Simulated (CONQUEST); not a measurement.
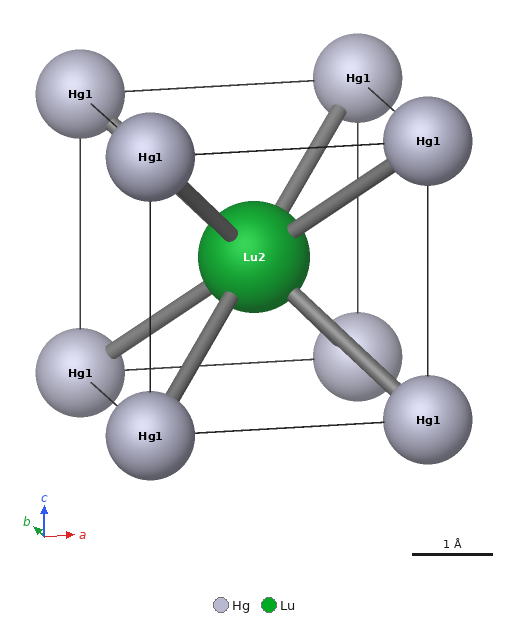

**Figure 1.** The structure as given in the input (ball-and-stick view of the cell of the calculation, seen slightly off an axis; atoms are numbered from 1 in the order of the input). Near neighbours in the crystal (not all of them lie inside the picture): Hg has 8 Lu at 3.12 Å; Lu has 8 Hg at 3.12 Å.

# Run report: LuHg, band-structure run

System: LuHg (Pm-3m, 2 atoms in the cell).
Method: Kohn-Sham DFT of a periodic cell, LDA-VWN, PseudoDojo NC PBE, spin-polarised (CONQUEST 1.3).

The structure derives from an entry of the Crystallography Open Database.

## Log
```
Simulation cell dimensions:     6.8162 a0 x     6.8162 a0 x     6.8162 a0

      Atomic coordinates (a0)
         Atom         X         Y         Z  Species
            1    0.0000    0.0000    0.0000        1
            2    3.4081    3.4081    3.4081        2
    Using
        This calculation includes non-local pseudopotentials,
         with a maximum core radius of      9.02684318

    Job title: LuHg
    Job to be run: static calculation

    Ground state search:
      Support functions represented with PAO basis
      1:1 PAO to SF mapping
      Spin-polarised electrons; population difference free
      Solving for the K matrix using diagonalisation
      Using Fermi-Dirac smearing

    Integration grid size:     32 x   32 x   32

    Integration grid spacing:  0.213 a0 x 0.213 a0 x 0.213 a0

    Number of species:  2
    --------------------------------------------------------
    |   #  mass (au)  Charge (e)  SF Rad (a0)  NSF  Label  |
    --------------------------------------------------------
    |   1    200.590      20.000        7.029   19  Hg     |
    |   2    174.970      11.000        9.372   19  Lu     |
    --------------------------------------------------------

    LibXC version:  6. 2. 2
    Using the LDA functional Slater exchange
    Using the LDA functional Vosko, Wilk & Nusair (VWN5)

           radial cut-off to be used is taken to be max PAO cut-off radius for this species:    6.619361

           greatest ang. mom. for making density from PAOs:  2

           radial cut-off to be used is taken to be max PAO cut-off radius for this species:    9.026843

           greatest ang. mom. for making density from PAOs:  2
    Minimum blocs/proc is      512. Maximum blocs/proc is      512
    set_atom_dens: In set_atomic_density, electrons (spin=1):      15.750000000000
    set_atom_dens: In set_atomic_density, electrons (spin=2):      15.250000000000
 matrix_size & matrix_size_padH =           38          38

    Screened ion int: energy:    -162.572767123988 Ha

          Harris-Foulkes Energy            :      -213.038335678778736 Ha
          GroundState Energy (E-(1/2)TS)   :      -213.038419847647475 Ha
          Free Energy (E-TS)               :      -213.038504016516214 Ha
          DFT Total Energy                 :      -213.128810455353801 Ha
          Total number of electrons        :        31.000065359734364
          Number of electrons spin up      :        15.699086301487146
          Number of electrons spin down    :        15.300979058247220
          Spin polarisation (NeUP - NeDN)  :         0.398107243239926
      | Number of electrons (u/d)=        15.699086       15.300979
      |* band energy as 2Tr[K.H] =       -41.378522305378212 Ha
      |  screened ion-ion energy =      -162.572767123987859 Ha
      |  Ha correction           =         1.537680528446620 Ha
      |  XC correction           =       -10.624726777859294 Ha
      | GS Energy as E-(1/2)TS   =      -213.038419847647475 Ha
      | Free Energy as E-TS      =      -213.038504016516214 Ha
      |* Harris-Foulkes energy   =      -213.038335678778736 Ha
      |* DFT total energy        =      -213.128810455353801 Ha
      |  estimated accuracy      =         0.090474776575064 Ha
    get_E_and_F: Change in energy during last step of electronic optimisation:  0.00000E+00

    BIBLIOGRAPHY: Please consider citing the following references in the conquest.bib file

    CONQUEST:         Bowler2002pt, Miyazaki2004, Nakata2020
    Basis:            Bowler2019
    DM:               Bowler:2006xr
    Pseudopotentials: Hamann2013, Bowler2019
    XC references from LibXC:
      P. A. M. Dirac.,  Math. Proc. Cambridge Philos. Soc. 26, 376 (1930)

    Warnings written to file Conquest_warnings; please check
```

## File coords.dat
```
    6.8162421315     0.0000000000     0.0000000000
    0.0000000000     6.8162421315     0.0000000000
    0.0000000000     0.0000000000     6.8162421315
2
  0.0000000000   0.0000000000   0.0000000000 1 T T T
  0.5000000000   0.5000000000   0.5000000000 2 T T T
```

The run was set up as follows.

## The input
```
IO.Title LuHg
IO.Coordinates coords.dat
IO.FractionalAtomicCoords T
IO.Iprint 2
IO.Iprint_init 1
General.NumberOfSpecies 2
General.PseudopotentialType hamann
General.FunctionalType -1007
General.DifferentFunctional T
AtomMove.TypeOfRun static
AtomMove.FullStress T
Grid.GridCutoff 100
DM.SolutionMethod diagon
Diag.MPMesh F
Diag.kT 0.00099223
minE.SCTolerance 1e-6
SC.MaxIters 100
Spin.SpinPolarised T
Spin.FixSpin F
SC.LinearMixingFactor 0.3
SC.MaxPulay 8
minE.SelfConsistent F
General.LoadRho T
Diag.KspaceLines T
Diag.NumKptLines 6
Diag.NumKpts 10
IO.writeDOS T
%block ChemicalSpeciesLabel
1 200.590 Hg
2 174.970 Lu
%endblock
%block Hg
Atom.SpinNeUp 10.2500
Atom.SpinNeDn 9.7500
%endblock
%block Lu
Atom.SpinNeUp 5.5000
Atom.SpinNeDn 5.5000
%endblock
%block Diag.KpointLines
0.000000 0.000000 0.000000
0.000000 0.500000 0.000000
0.000000 0.500000 0.000000
0.500000 0.500000 0.000000
0.500000 0.500000 0.000000
0.000000 0.000000 0.000000
0.000000 0.000000 0.000000
0.500000 0.500000 0.500000
0.500000 0.500000 0.500000
0.000000 0.500000 0.000000
0.500000 0.500000 0.000000
0.500000 0.500000 0.500000
%endblock
```

Launched with:
```bash
Conquest (self-consistent run, then this one in the same folder)
```

## Summary

```json
{"quantity": "outcome", "value": "converged"}
{"quantity": "space group (tolerance 0.01 Å)", "value": "Pm-3m (221)"}
{"quantity": "electrons treated", "value": "31"}
{"quantity": "Fermi energy of the self-consistent step", "value": "−4.447 eV"}
{"quantity": "gap on the band path", "value": "0.00 eV"}
{"quantity": "net moment of the cell", "value": "0.40 μB"}
{"quantity": "hardware", "value": "1 thread of Intel Xeon (Sapphire Rapids), 16 GiB of memory available, shared host"}
{"quantity": "wall time", "value": "8.8 s"}
{"quantity": "peak memory", "value": "0.35 GiB"}
```

## Remarks

Further notes kept with the run: read_and_write: Functional in input file differs to pseudopotential but proceeding: -1007 101. Points of doubt noted for this run: potential of other functional. Spin–orbit coupling is left out, which matters for Hg.
